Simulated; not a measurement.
# NiPt: one candidate structure

Aim: relax NiPt from this start, structure listed in a database for this formula (P4/mmm, No. 123), and see where it ends.

Method: DFT PBE, scalar-relativistic, plane waves, PAW.

### Step 1. Starting point

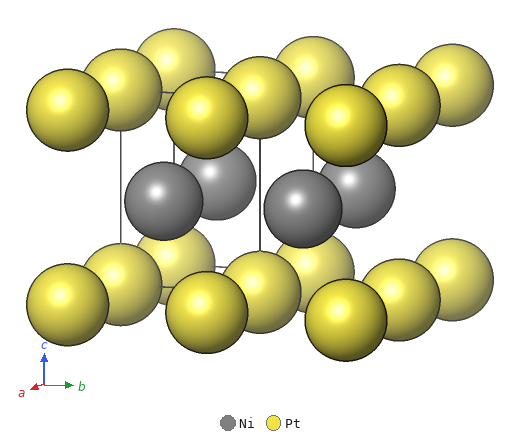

The starting structure, seen slightly off an axis (nickel grey, platinum yellow). 2×2×1 cells are drawn. Atoms on the faces are drawn again on the opposite ones.

Coordinates:

```cif
data_structure
_symmetry_space_group_name_H-M 'P 1'
_symmetry_Int_Tables_number 1
_cell_length_a 2.7099
_cell_length_b 2.7099
_cell_length_c 3.5783
_cell_angle_alpha 90.000
_cell_angle_beta 90.000
_cell_angle_gamma 90.000
_cell_volume 26.28
loop_
_atom_site_label
_atom_site_type_symbol
_atom_site_fract_x
_atom_site_fract_y
_atom_site_fract_z
_atom_site_occupancy
Ni1 Ni 0.50000 0.50000 0.50000 1
Pt1 Pt 0.00000 0.00000 0.00000 1
```

### Step 2. A first look at the start

input.yaml reads:

```yaml
crystal:
  lattice:
    - [2.7099397941, 0.0, 0.0]
    - [0.0, 2.7099397941, 0.0]
    - [0.0, 0.0, 3.57832]
  atoms:
    - { symbol: Ni, position: [0.5, 0.5, 0.5], spin: 2.0 }
    - { symbol: Pt, position: [0.0, 0.0, 0.0] }
basis:
  ecutwfc: 420
kpoints:
  mp_grid: { grid: [6, 6, 6] }
hamiltonian:
  xc: pbe
scf:
  occupations: { method: gaussian, width: 0.1 }
  lower_state_search: "off"
output:
  forces: true
  stress: true
  eigenvalues: true
  populations: true
magnetization:
  spin_polarized: true
```

Command:

```
$ dft run input.yaml --threads 1 --pin off --max-ram 2560MiB --backend cpu --events-out ev --progress --plain --runs-dir out
```

What it wrote (excerpt; [...] marks lines left out):

```text
Warning: RAYON_NUM_THREADS=1 ignored (pool sized by the plan → 1); use --threads N
[...]
Pseudopotentials: kind: paw
Pseudopotential: Ni, paw, valence charge 18, recommended cutoff 420 eV (normal), Ni.paw
Pseudopotential: Pt, paw, valence charge 18, recommended cutoff 420 eV (normal), Pt.paw
Functional definition: PBE
[...]
Crystal: 2 atoms, lattice volume = 26.278 Å³
Basis set: ecut = 420 eV, 519 PW (Γ), exchange–correlation on 40×40×48 points (8 copies of the dense FFT grid, shifted against one another)
Bands: 23, of which v1, the nominal top of the filled ones, is band 18 counted from 1 (17 counted from 0)
Symmetry: 16 space group operations
Space group: P4/mmm (ITA 123), of the structure as read, at distance tolerance 3.0e-5 Å
Magnetic group: BNS 123.339 (UNI 999), of the structure as read, at distance tolerance 3.0e-5 Å
k-points: 40 of 216
[...]
Starting moments: Σ|m| = 2 μB on 1 of 2 sites
[...]
SCF iter   1: F=—  HF=-18365.190337 eV  |F-HF|=—  |Δ(HF+E_count)|=         —  Δρ=2.71e-1 (↑7.33e-2 ↓2.71e-1)  dr2=2.31e1  dr2_m=4.99e0  M=0.609 μB ∫|m|=0.658 μB  β_m=0.30  ethr=3.10e-3  ⟨swp⟩=4.9  Hψ=6850  notcnv=0
[...]
spin-set hold released at iteration 4 (the charge has settled, or the pull on large starting moments outlasts its swing): the magnetisation degrees of freedom join the quasi-Newton model from the next iteration; the mixer history was flushed
[...]
SCF iter  21: F=-18362.964888 eV  HF=-18362.964888 eV  |F-HF|=6.55e-11  |Δ(HF+E_count)|=   7.01e-9  Δρ=1.64e-6 (↑1.51e-6 ↓1.64e-6)  dr2=2.66e-10  dr2_m=5.18e-10  M=0.748 μB ∫|m|=0.827 μB  ethr=1.95e-11  ⟨swp⟩=2.0  Hψ=5384  notcnv=0
[...]
SCF converged after 21 iterations
Magnetization: 0.7482 μB (18.3741 up, 17.6259 down)
Absolute magnetization: 0.8274 μB (∫|ρ↑−ρ↓|, with the PAW one-centre terms)
Spin contamination: 0.0060 ħ² per cell (⟨S²⟩ above its minimum at these occupations)
Per-site moments (μB) at R_I (Å): [(0.5398864926718034, 1.081425245951643), (0.24124520674765954, 1.081425245951643)]
Free energy (F): -18362.964888 eV
[...]
E sigma→0 (E₀):  -18362.957980 eV
Entropy (-TS):   -0.013815 eV (-6.907 meV/atom)
Fermi energy:    20.825573 eV
[...]
--- Forces (eV/Å), atoms counted from 1 ---
  atom   1  Ni     0.00000000    -0.00000000     0.00000000
  atom   2  Pt    -0.00000000    -0.00000000     0.00000000
[...]
--- Stress (GPa, compression-positive) ---
        2.813790       0.000000       0.000000
        0.000000       2.813790       0.000000
        0.000000       0.000000       4.174814
  P = ⅓ Tr σ = 3.2675 GPa (32.675 kbar)
--- Band table (eV; the first three rows and the last of 80) ---
  k-point 0 ↑: bands = ["-82.5099", "-77.7175", "-42.9765", "-42.8458", "-42.8458", "-31.9153", "-31.8155", "-31.8155", "11.1725", "14.8033", "14.8403", "17.8068", "17.8068", "18.7798", "19.2705", "19.8676", "20.6997", "20.8315", "20.8315", "23.8860", "31.7135", "32.5664", "32.5664"]
[...]
--- Löwdin populations: 2 sites ---
  site symbol       q [e]    m [muB]
     0     Ni     17.6379     0.5187
     1     Pt     17.9906     0.2556
  spilling = 0.010319 (of n_electrons = 36.000000)
```

Run time: 3 s. Hardware: 1 thread of Intel Xeon 6975P-C (Granite Rapids), shared host; peak memory 0.35 GiB.

Site by site:

| atom | moment in the atom's sphere (μB) | Löwdin electrons |
| --- | --- | --- |
| Ni1 | 0.54 | 17.64 |
| Pt2 | 0.24 | 17.99 |

The Löwdin counts miss 0.37 of the 36 electrons, which the atomic orbitals do not span, so they are no charges.

The probe gives pressure 3.3 GPa, largest force 0.00 eV/Å, gap on this mesh none (metal). The gap decides the next run's mesh: 20×20×16 points.

### Step 3. The relaxation

input.yaml reads:

```yaml
crystal:
  lattice:
    - [2.7099397941, 0.0, 0.0]
    - [0.0, 2.7099397941, 0.0]
    - [0.0, 0.0, 3.57832]
  atoms:
    - { symbol: Ni, position: [0.5, 0.5, 0.5], spin: 0.59 }
    - { symbol: Pt, position: [0.0, 0.0, 0.0], spin: 0.27 }
basis:
  ecutwfc: 420
kpoints:
  mp_grid: { grid: [20, 20, 16] }
hamiltonian:
  xc: pbe
scf:
  occupations: { method: gaussian, width: 0.1 }
output:
  forces: true
  stress: true
  eigenvalues: true
  populations: true
magnetization:
  spin_polarized: true
relax:
  adjacent_minimum: "off"
  f_tol: 0.01
  max_steps: 80
  cell: { stress_tol: 0.05 }
```

Command:

```
$ dft run input.yaml --threads 1 --pin off --max-ram 2560MiB --backend cpu --events-out ev --progress --plain --runs-dir out
```

What it wrote:

```text
Warning: RAYON_NUM_THREADS=1 ignored (pool sized by the plan → 1); use --threads N
Engine: dft, x86_64-unknown-linux-gnu
[... 4 set-up lines as earlier in the session ...]
  parameter kappa = 0.804
  parameter beta = 0.06672455060314922
  exchange = pbe_x(kappa = kappa, mu = beta*pi^2/3)
  correlation = pbe_c(beta = beta)
Crystal: 2 atoms, lattice volume = 26.278 Å³
Basis set: ecut = 420 eV, 519 PW (Γ), exchange–correlation on 40×40×48 points (8 copies of the dense FFT grid, shifted against one another)
Bands: 23, of which v1, the nominal top of the filled ones, is band 18 counted from 1 (17 counted from 0)
[... 2 set-up lines as earlier in the session ...]
Magnetic group: BNS 123.339 (UNI 999), of the structure as read, at distance tolerance 3.0e-5 Å
k-points: 594 of 6400
Non-local potential: Ni, projectors of the file, l = 0: 3, l = 1: 2, l = 2: 3, l = 3: 1
Non-local potential: Pt, projectors of the file, l = 0: 3, l = 1: 2, l = 2: 2, l = 3: 1
PAW form: soft (Blöchl's): semilocal exchange-correlation on the pseudo side does not see the compensation charge
PAW one-centre angular grid: Ni, 590 points (default); XC on 64 Gauss nodes
PAW one-centre angular grid: Pt, 590 points (default); XC on 64 Gauss nodes
Initial density: superposition of atomic densities (chi_scale 0.1, normalization cell)
Starting moments: Σ|m| = 0.86 μB on 2 of 2 sites
Initial wavefunctions: pseudopotential atomic-orbital guess
Functional: x = pbe(κ = 0.804, μ = 0.2195149727645171), c = pbe(β = 0.06672455060314922)
SCF iter   1: F=—  HF=-18361.802087 eV  |F-HF|=—  |Δ(HF+E_count)|=         —  Δρ=4.61e-2 (↑4.45e-2 ↓4.61e-2)  dr2=2.48e0  dr2_m=3.87e-2  M=0.854 μB ∫|m|=0.874 μB  β_m=0.30  ethr=3.10e-3  ⟨swp⟩=4.9  Hψ=101281  notcnv=0
Mixer restart at iter 1: flushing history
preconditioner: auto → none  [metal: Δε(μ)=0.001 eV  Ē_g=10.039 eV  σ=0.100 eV  W_gap=0.00  n_scr=6 (ndim 8)  ℏωp=32.4 eV  f_vac=0.000  D(μ)=4.03/eV (n_scr^D=64)  sad-step TF]
SCF iter   2: F=—  HF=-18362.227460 eV  |F-HF|=—  |Δ(HF+E_count)|=   4.25e-1  Δρ=3.57e-2 (↑3.57e-2 ↓3.55e-2)  dr2=1.69e0  dr2_m=1.85e-2  M=0.852 μB ∫|m|=0.882 μB  β_m=0.49  ethr=3.10e-3  ⟨swp⟩=2.0  Hψ=41814  notcnv=0  defer=495
SCF iter   3: F=—  HF=-18363.464745 eV  |F-HF|=—  |Δ(HF+E_count)|=    1.24e0  Δρ=7.55e-2 (↑5.50e-2 ↓7.55e-2)  dr2=3.17e0  dr2_m=2.98e-2  M=0.943 μB ∫|m|=0.995 μB  β_m=0.42  ethr=3.10e-3  ⟨swp⟩=3.6  Hψ=58355  notcnv=0  defer=495
SCF iter   4: F=—  HF=-18362.898354 eV  |F-HF|=—  |Δ(HF+E_count)|=   5.66e-1  Δρ=1.08e-2 (↑1.08e-2 ↓7.31e-3)  dr2=5.91e-2  dr2_m=2.66e-3  M=0.897 μB ∫|m|=0.956 μB  β_m=0.49  ethr=3.10e-3  ⟨swp⟩=2.2  Hψ=48979  notcnv=0  defer=534
SCF iter   5: F=—  HF=-18362.915850 eV  |F-HF|=—  |Δ(HF+E_count)|=         —  Δρ=1.38e-2 (↑1.38e-2 ↓1.13e-2)  dr2=1.74e-3  dr2_m=3.72e-2  M=1.049 μB ∫|m|=1.120 μB  β_m=0.49  ethr=1.64e-4  ⟨swp⟩=1.6  Hψ=39482  notcnv=0  defer=521
Mixer restart at iter 5: flushing history
SCF iter   6: F=—  HF=-18362.922087 eV  |F-HF|=—  |Δ(HF+E_count)|=   6.24e-3  Δρ=9.09e-3 (↑7.34e-3 ↓9.09e-3)  dr2=1.34e-3  dr2_m=1.60e-2  M=1.065 μB ∫|m|=1.143 μB  β_m=0.74  ethr=4.85e-6  ⟨swp⟩=2.2  Hψ=46061  notcnv=0  defer=541
SCF iter   7: F=—  HF=-18362.947926 eV  |F-HF|=—  |Δ(HF+E_count)|=   2.58e-2  Δρ=2.19e-2 (↑9.54e-3 ↓2.19e-2)  dr2=1.99e-1  dr2_m=9.94e-3  M=1.014 μB ∫|m|=1.101 μB  β_m=0.45  ethr=3.74e-6  ⟨swp⟩=3.0  Hψ=58567  notcnv=0  defer=550  recentre
SCF iter   8: F=—  HF=-18362.923961 eV  |F-HF|=—  |Δ(HF+E_count)|=   2.40e-2  Δρ=4.32e-4 (↑3.26e-4 ↓4.32e-4)  dr2=5.31e-5  dr2_m=1.73e-5  M=1.067 μB ∫|m|=1.157 μB  β_m=0.72  ethr=3.74e-6  ⟨swp⟩=2.1  Hψ=63700  notcnv=0  defer=560
SCF iter   9: F=—  HF=-18362.923983 eV  |F-HF|=—  |Δ(HF+E_count)|=   2.28e-5  Δρ=2.97e-4 (↑2.68e-4 ↓2.97e-4)  dr2=4.65e-5  dr2_m=2.94e-6  M=1.067 μB ∫|m|=1.159 μB  β_m=0.83  ethr=1.48e-7  ⟨swp⟩=1.8  Hψ=36751  notcnv=0  defer=559
SCF iter  10: F=—  HF=-18362.923985 eV  |F-HF|=—  |Δ(HF+E_count)|=   1.48e-6  Δρ=1.08e-4 (↑1.08e-4 ↓9.64e-5)  dr2=8.94e-6  dr2_m=2.99e-7  M=1.068 μB ∫|m|=1.160 μB  β_m=0.63  ethr=1.29e-7  ⟨swp⟩=2.0  Hψ=39041  notcnv=0  defer=560
SCF iter  11: F=—  HF=-18362.923982 eV  |F-HF|=—  |Δ(HF+E_count)|=   3.00e-6  Δρ=1.70e-5 (↑1.31e-5 ↓1.70e-5)  dr2=3.08e-8  dr2_m=3.97e-8  M=1.068 μB ∫|m|=1.160 μB  β_m=0.74  ethr=2.48e-8  ⟨swp⟩=2.0  Hψ=39136  notcnv=0  defer=560
SCF iter  12: F=—  HF=-18362.923982 eV  |F-HF|=—  |Δ(HF+E_count)|=   3.79e-8  Δρ=8.69e-6 (↑2.23e-6 ↓8.69e-6)  dr2=1.23e-8  dr2_m=6.15e-9  M=1.068 μB ∫|m|=1.160 μB  β_m=0.76  ethr=8.55e-11  ⟨swp⟩=2.0  Hψ=47030  notcnv=0  defer=560
SCF iter  13: F=-18362.923982 eV  HF=-18362.923982 eV  |F-HF|=4.73e-9  |Δ(HF+E_count)|=  5.46e-10  Δρ=4.11e-6 (↑8.49e-7 ↓4.11e-6)  dr2=5.30e-9  dr2_m=8.81e-10  M=1.068 μB ∫|m|=1.160 μB  ethr=3.42e-11  ⟨swp⟩=4.4  Hψ=88759  notcnv=0
SCF 1 converged in 13 iterations: F = -18362.923982 eV  dr2 = 5.30e-9
relax step   1: F+E_penalty+E_count = -18362.92398195 eV  Δ(F+E_penalty+E_count) = +0.000e0 eV  max|allowed force component| = 3.155e-30 eV/Å  Δτ_max = 0.0000 Å  P = +4.721 GPa  Ω = 26.278 Å³  (13 SCF iters, dr2 threshold 1.00e-7 eV, accepted)
[... 18 lines left out ...]
relax step   2: F+E_penalty+E_count = -18362.93134904 eV  Δ(F+E_penalty+E_count) = -7.367e-3 eV  max|allowed force component| = 3.189e-28 eV/Å  Δτ_max = 0.0000 Å  P = -1.105 GPa  Ω = 26.964 Å³  energy of the carried Pulay correction = -3.154e-4 eV  (9 SCF iters, dr2 threshold 2.00e-7 eV, accepted)
[... 12 lines left out ...]
relax step   3: F+E_penalty+E_count = -18362.93210527 eV  Δ(F+E_penalty+E_count) = -7.562e-4 eV  max|allowed force component| = 3.155e-30 eV/Å  Δτ_max = 0.0000 Å  P = -0.069 GPa  Ω = 26.839 Å³  energy of the carried Pulay correction = -2.563e-4 eV  (8 SCF iters, dr2 threshold 2.00e-7 eV, accepted)
[... 11 lines left out ...]
relax step   4: F+E_penalty+E_count = -18362.93217484 eV  Δ(F+E_penalty+E_count) = -6.957e-5 eV  max|allowed force component| = 2.978e-29 eV/Å  Δτ_max = 0.0000 Å  P = +0.050 GPa  Ω = 26.828 Å³  energy of the carried Pulay correction = -2.496e-4 eV  (6 SCF iters, dr2 threshold 9.53e-8 eV, accepted)
[... 10 lines left out ...]
relax step   5: F+E_penalty+E_count = -18362.93217670 eV  Δ(F+E_penalty+E_count) = -1.859e-6 eV  max|allowed force component| = 1.341e-29 eV/Å  Δτ_max = 0.0000 Å  P = +0.001 GPa  Ω = 26.835 Å³  energy of the carried Pulay correction = -2.525e-4 eV  (6 SCF iters, dr2 threshold 2.89e-8 eV, accepted)
[... 16 lines left out ...]
relax step   6: F+E_penalty+E_count = -18362.93240056 eV  Δ(F+E_penalty+E_count) = -2.239e-4 eV  max|allowed force component| = 6.705e-30 eV/Å  Δτ_max = 0.0000 Å  P = -0.012 GPa  Ω = 26.835 Å³  stress off target by 1.19e-2 GPa  SCF on the basis re-selected at this cell (its energy is not comparable with the rows above)  (11 SCF iters)
basis re-selected at this cell: Δ(F+E_penalty+E_count) = -2.239e-4 eV, ΔP = -0.012 GPa vs the last step (what re-selecting the basis moved, of the pressure what is left beyond the Pulay correction that the steps carried, after the strain that the cell walked since its last selection, with what the two solves' SCF thresholds leave and, on support functions, any second-order correction that the steps lacked; it is no measure of the basis error at this ecutwfc). The dense FFT grid was sized anew with the basis: this SCF ran on 20×20×25 points, the steps before it on 20×20×24, so part of this shift can come from that change (see relax.cell in the input reference). This SCF's stress stands 1.19e-2 GPa from its target on what of the cell is left free (relax.cell.stress_tol is 5.00e-2 GPa) and its largest allowed force component is 6.71e-30 eV/Å (relax.f_tol is 1.00e-2 eV/Å): within both
SCF converged after 11 iterations
Magnetization: 1.0898 μB (18.5449 up, 17.4551 down)
Absolute magnetization: 1.1880 μB (∫|ρ↑−ρ↓|, with the PAW one-centre terms)
Spin contamination: 0.0125 ħ² per cell (⟨S²⟩ above its minimum at these occupations)
Per-site moments (μB) at R_I (Å): [(0.7707488804068593, 1.0903912361647259), (0.3588345254618221, 1.0903912361647259)]
Free energy (F): -18362.932401 eV
Harris-Foulkes:  -18362.932401 eV  (|F-HF|=7.28e-12)
Internal energy: -18362.917958 eV  (E = F + TS)
E sigma→0 (E₀):  -18362.925179 eV
Entropy (-TS):   -0.014442 eV (-7.221 meV/atom)
Fermi energy:    20.325914 eV
--- Per-component energies (eV) ---
  E_band       = -424.951679
  E_kinetic    = 918.841873
  E_local      = -5081.498259  (includes V_loc(G=0)·N_el)
  E_nonlocal   = 837.763114
  E_hartree    = 2064.553272
  E_xc         = -346.258719
  E_vxc        = -411.750931  (∫ρ·V_xc dr)
  E_paw        = -11085.680386  (= ΣΔE_a)
  E_vpaw       = -817.414720  (= ΣTr[D̂ρ^β])
  E_aug_tail   = 0.000678  (compensation charges beyond the density's cutoff)
  E_ewald      = -5670.639532
  E_smearing   = -0.014442  (= −TS)
  E_closure    = 0.000000  (closes the sum)
  Σ components = -18362.932401   (vs F -18362.932401, Δ=0.00e0)
--- Forces (eV/Å), atoms counted from 1 ---
  atom   1  Ni     0.00000000     0.00000000     0.00000000
  atom   2  Pt     0.00000000    -0.00000000     0.00000000
  max |Σ_I F_I| component: 1.18e-29 eV/Å
--- Stress (GPa, compression-positive) ---
       -0.011867       0.000000       0.000000
        0.000000      -0.011867       0.000000
        0.000000       0.000000      -0.011415
  P = ⅓ Tr σ = -0.0117 GPa (-0.117 kbar)
--- Band table (eV; the first three rows and the last of 1188) ---
  k-point 0 ↑: bands = ["-83.2117", "-78.2001", "-43.6669", "-43.5463", "-43.5463", "-32.3918", "-32.3177", "-32.3177", "10.7950", "14.3692", "14.4240", "17.2777", "17.2777", "18.1084", "18.6886", "19.1956", "20.0773", "20.1625", "20.1625", "23.1829", "30.6990", "32.0095", "32.0095"]
  k-point 1 ↑: bands = ["-83.2117", "-78.2001", "-43.6669", "-43.5463", "-43.5463", "-32.3922", "-32.3177", "-32.3177", "10.8463", "14.3822", "14.4438", "17.2953", "17.2953", "18.0882", "18.6990", "19.1758", "20.0652", "20.1163", "20.1163", "22.9090", "31.0375", "32.1163", "32.1163"]
  k-point 2 ↑: bands = ["-83.2117", "-78.2001", "-43.6669", "-43.5463", "-43.5463", "-32.3936", "-32.3177", "-32.3177", "10.9980", "14.4197", "14.5005", "17.3478", "17.3478", "18.0300", "18.7297", "19.1177", "19.9835", "19.9835", "20.0299", "22.2119", "31.9239", "32.4299", "32.4299"]
  k-point 593 ↓: bands = ["-82.2535", "-77.9569", "-42.6945", "-42.6766", "-42.6766", "-32.3376", "-32.3376", "-32.0720", "14.5084", "15.7260", "15.7260", "17.7163", "18.2642", "18.2642", "19.1520", "19.4440", "20.3195", "21.3612", "27.5924", "27.6164", "27.6164", "29.0232", "29.3186"]
--- Relaxed structure (5 steps of the walk, 5 accepted, 1 SCFs on fresh bases) ---
  F+E_penalty+E_count = -18362.93240056 eV   max|allowed force component| = 6.705e-30 eV/Å   (the final SCF, on the basis selected at the relaxed cell)
  cell:  # Å, volume = 26.8347 Å³
    - [2.7203431585766458, 2.742967533302847e-36, 0.0]
    - [2.742967533302847e-36, 2.7203431585766458, 0.0]
    - [0.0, 0.0, 3.6261747049827164]
  atoms:
    - { symbol: Ni, position: [0.5, 0.5, 0.5] }
    - { symbol: Pt, position: [1.1104547579458182e-36, 2.359716360634864e-36, 0.0] }
--- Löwdin populations: 2 sites ---
  site symbol       q [e]    m [muB]
     0     Ni     17.6286     0.7444
     1     Pt     18.0093     0.3834
  spilling = 0.010059 (of n_electrons = 36.000000)
```

It took 2.4 min on 1 thread of Intel Xeon 6975P-C (Granite Rapids), shared host; peak memory 0.86 GiB.

Step by step:

| step | E - E(step 1) (eV/cell) | largest force component (eV/Å) | pressure (GPa) | volume (Å³) |
| --- | --- | --- | --- | --- |
| 1 | 0.0000 | 0.0000 | 4.72 | 26.28 |
| 2 | -0.0074 | 0.0000 | -1.11 | 26.96 |
| 3 | -0.0081 | 0.0000 | -0.07 | 26.84 |
| 4 | -0.0082 | 0.0000 | 0.05 | 26.83 |
| 5 | -0.0082 | 0.0000 | 0.00 | 26.83 |
| 6 | -0.0084 | 0.0000 | -0.01 | 26.83 |

Step 1 is the start. Step 6 repeats the geometry before it on a plane-wave basis chosen anew for that cell, so its energy need not be comparable with the rows above.

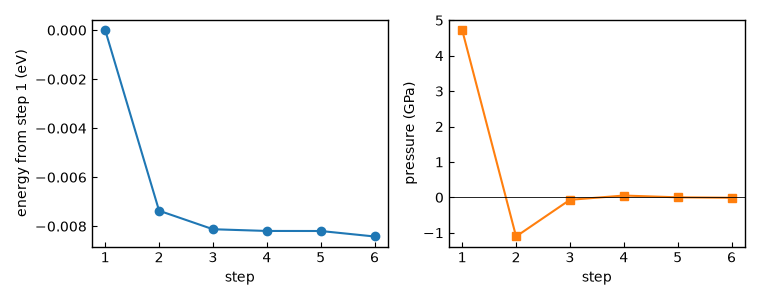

Energy and pressure along the relaxation.

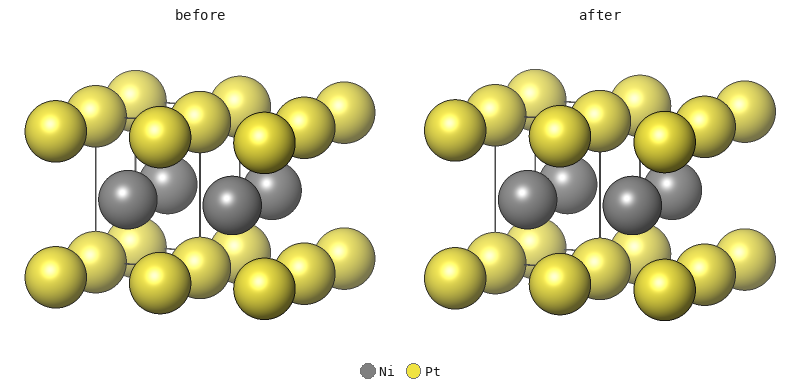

The structure before (left) and after (right) the relaxation, drawn at the same scale. The change is too small to see at this scale.

|  | before | after | change |
| --- | --- | --- | --- |
| a (Å) | 2.710 | 2.720 | +0.4 % |
| b (Å) | 2.710 | 2.720 | +0.4 % |
| c (Å) | 3.578 | 3.626 | +1.3 % |
| volume (Å³/atom) | 13.14 | 13.42 | +2.1 % |
| shortest distance (Å) | 2.622 | 2.643 | +0.8 % |
| space group (0.01 Å) | P4/mmm | P4/mmm | same |

Forces and stress were held to the start's 16 operations: a distortion of lower symmetry was not tested.

Site by site:

| atom | moment in the atom's sphere (μB) | Löwdin electrons |
| --- | --- | --- |
| Ni1 | 0.77 | 17.63 |
| Pt2 | 0.36 | 18.01 |

The Löwdin counts miss 0.36 of the 36 electrons, which the atomic orbitals do not span, so they are no charges.

(Part 1 of 2 ends here.)
